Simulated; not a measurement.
# The band structure of Bi₂Te₃ by PBEsol, PBE and r²SCAN

Tellurobismuthite (Bi₂Te₃), trigonal, space group R3̄m (No. 166); a = 4.386 Å and c = 30.497 Å. The same cell and path were run with PBEsol, PBE and r²SCAN. Each set has its zero at its own valence-band top.

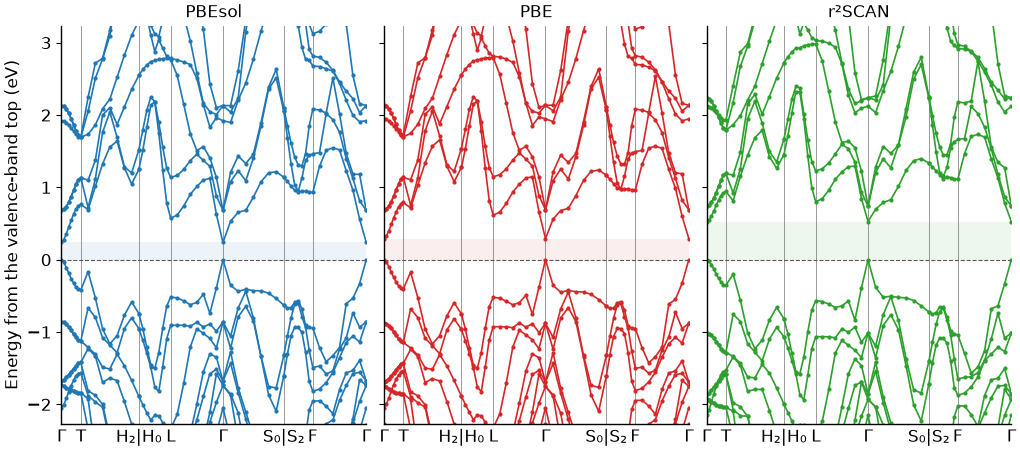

| functional | gap on the path (eV) | smallest vertical gap (eV) | valence top | conduction bottom |
| --- | --- | --- | --- | --- |
| PBEsol | 0.24 | 0.24 | Γ | Γ |
| PBE | 0.29 | 0.29 | Γ | Γ |
| r²SCAN | 0.53 | 0.53 | Γ | Γ |

r²SCAN gives the widest gap on this path, 0.53 eV, and PBEsol the narrowest, 0.24 eV: 0.29 eV apart. Both band edges stay at the same points. Spin–orbit coupling is left out; with Bi and Te in the crystal it would split and shift some of these bands, gaps included.

Unless a measurement is named, the values are calculated.

What the underlying runs cost (Bi2Te3, 5 atoms, k-mesh 9×9×9), all on 4 threads of Arm Neoverse V2, shared host:

| run | level | cutoff | dense mesh | wall time |
| --- | --- | --- | --- | --- |
| relaxation of atoms | PBEsol | 420 eV | – | 50 s |
| SCF, dense-mesh levels and bands, from a saved state | PBEsol | 420 eV | 18×18×18 | 65 s |
| SCF | r2SCAN | 500 eV | – | 21 s |
| SCF, dense-mesh levels and bands, from a saved state | r2SCAN | 500 eV | 12×12×12 | 49 s |
| SCF | PBE | 420 eV | – | 11 s |
| SCF, dense-mesh levels and bands, from a saved state | PBE | 420 eV | 18×18×18 | 63 s |
